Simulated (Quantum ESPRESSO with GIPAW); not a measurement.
# CsAlF₄: which site gives which ¹⁹F line

CsAlF₄, hexagonal, space group P6̄2m (No. 189). Shieldings were computed by the GIPAW method with PBEsol in Quantum ESPRESSO, after the atoms had been relaxed in the given cell. Shifts (zero: CFCl₃) follow from the shieldings by a line fitted to 14 measured values of other solids, which scatter about it by 7.1 ppm. The spectrum is drawn from the tensors for spinning at 50 kHz in 11.7 T, with lines 2.0 ppm wide; couplings between nuclei are left out.

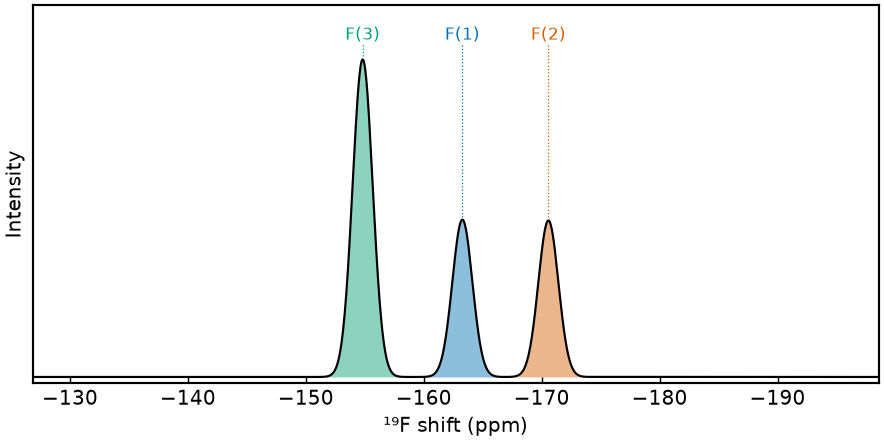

```
site                             neighbours  atoms in the computed cell  shift (ppm)
F(3)   one Al and four Cs at 1.77 to 3.16 Å                           6       −154.8
F(1)    two Al and two Cs at 1.85 to 3.21 Å                           3       −163.3
F(2)  two Al and three Cs at 1.86 to 3.55 Å                           3       −170.6
```

Each line's area counts the atoms of its site, here 2 : 1 : 1 from left to right. The scale runs to the left, so the line farthest to the right belongs to the most shielded site, F(2).

Measured cost of this study's runs, whether or not they are used above (PBEsol, CsAlF4, 18 atoms, k-mesh 2×2×4, cutoff 55 Ry), all on 4 MPI ranks of Arm Neoverse V2, shared host:

| program | run | wall time |
| --- | --- | --- |
| Quantum ESPRESSO's pw.x | SCF | 71 s |
| Quantum ESPRESSO's gipaw.x | NMR shieldings | 12 min |

Each time is that of one step. Some steps read the files of earlier runs, which need not all be listed here.

[This study's Quantum ESPRESSO runs used a patched development version (8.0dev).]
